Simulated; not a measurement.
# Atomic motion in the optical modes of CdF₂

CdF₂ in the cubic space group Fm3̄m. Drawn is one of the zone-centre modes. The arrows give direction and relative size of each atom's displacement. Modes computed with r²SCAN by linear response (a plane-wave cutoff of 500 eV and 8 × 8 × 8 k-points), at the computed lattice constants.

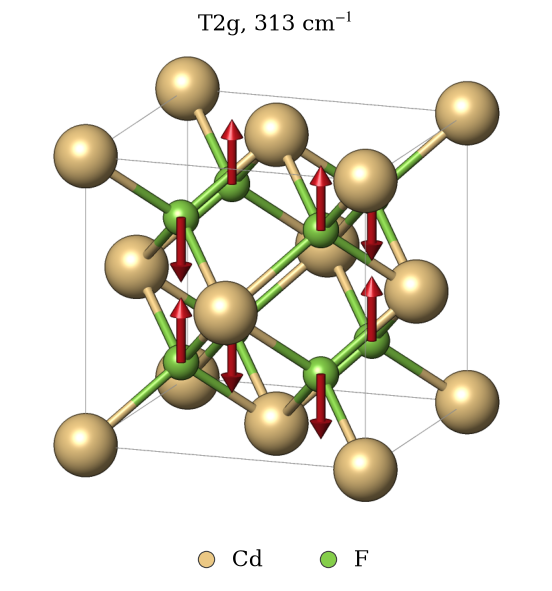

The T2g mode at 313 cm⁻¹ is threefold, so the motion can also point elsewhere; in it the Cd atom stays at rest and the F atoms move. It absorbs no infrared light.

Cost of the run (DFPT phonons, r2SCAN, CdF2, 3 atoms, k-mesh 8×8×8, cutoff 500 eV): 29 s of wall time on 4 threads of Arm Neoverse V2, shared host.
